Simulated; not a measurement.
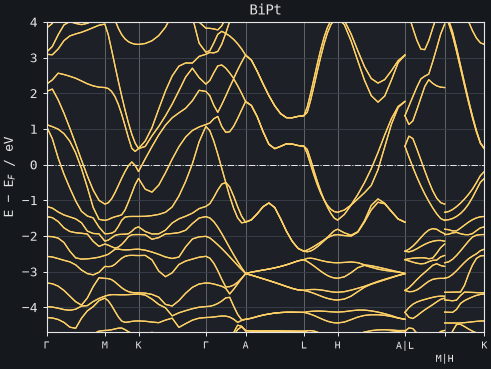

Band structure. Energies are counted from the Fermi level.

Calculation on BiPt, space group P6_3/mmc, 4 atoms in the cell, BiPt type.

Computed with an electronic-structure code: DFT PBE, spin-orbit coupling, plane waves, PAW, 8×8×6 k mesh, 420 eV cutoff, Gaussian smearing of 0.05 eV.

Does this material conduct, going by its bands?

A metal: 6 spinor bands cross the Fermi level along this path (the two partners of a degenerate pair count as two).

On which lines of the path do bands cross the Fermi level?

Bands cross the Fermi level on Γ–M, M–K, K–Γ, Γ–A, L–H, H–A and L–M, and not on A–L and H–K.

Which levels at M lie nearest to the Fermi level?

At M the nearest levels lie 1.11 eV below and 2.16 eV above the Fermi level.

The cell is at 8 GPa in this functional.

The PBE single point with spin-orbit coupling behind this (4 atoms in its input) took 15 s (wall time) on 8 threads of AMD EPYC 9R45 (Zen 5), with a peak memory of 1.7 GiB. The host was shared, and the program was a development build.
